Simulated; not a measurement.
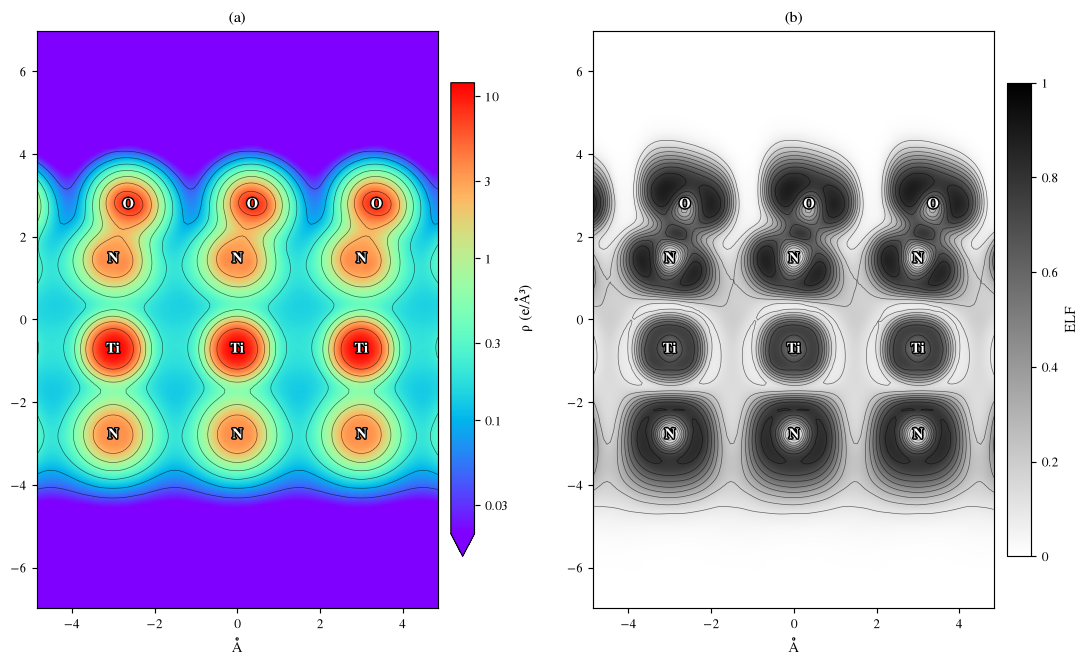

*Ti3N3O (slab). (a) valence electron density; (b) electron localisation function on the (100) plane of the calculation cell, a cut from vacuum to vacuum.*

A point of a scan over the structure, not its minimum; not relaxed (largest force 1.6 eV/Å); computed without spin polarisation; PAW files of the earlier set (soft_1).

Level of theory: DFT PBE, scalar-relativistic, plane waves, PAW.

In a PAW calculation such maps are meaningful between the atoms, not at the nuclei.

Q: What does the map show?

A: Atoms in the plane: N, Ti and O.
N–O (1.36 Å): ρ is about 2.4 e/Å³ halfway; the ELF peaks at about 0.80 between the atoms.
Ti–N (2.07 Å): ρ at the midpoint is about 0.59 e/Å³; the ELF peaks at about 0.80 in the valence shell of N, 0.6 Å from its nucleus, and is about 0.20 at the midpoint (no shared electron pair shows on this line).
Ti–N (2.19 Å): ρ is about 0.38 e/Å³ halfway; the ELF peaks at about 0.75 in the valence shell of N, 0.6 Å from its nucleus, and is about 0.10 at the midpoint (no localised pair shows between them).
The density dies away to nearly zero in the vacuum.
The features right at Ti lie inside the PAW spheres, where the map follows smoothed inner orbitals and isn't to be read closely.

Q: Metal or insulator at this level of theory?

A: It is metallic or semimetallic at this level of theory: no gap opens.

Run time: a run of the PBE relaxation behind this (7 atoms in its input) took 43 s (wall time) on 2 threads of Arm Neoverse V1, with a peak memory of 0.48 GiB. Launch command: `dft run input.yaml --threads 2 --pin off --max-ram 6144MiB --backend cpu --events-out ev --progress --plain --runs-dir out`. The host was shared, so the time is rough. The program was a development build.
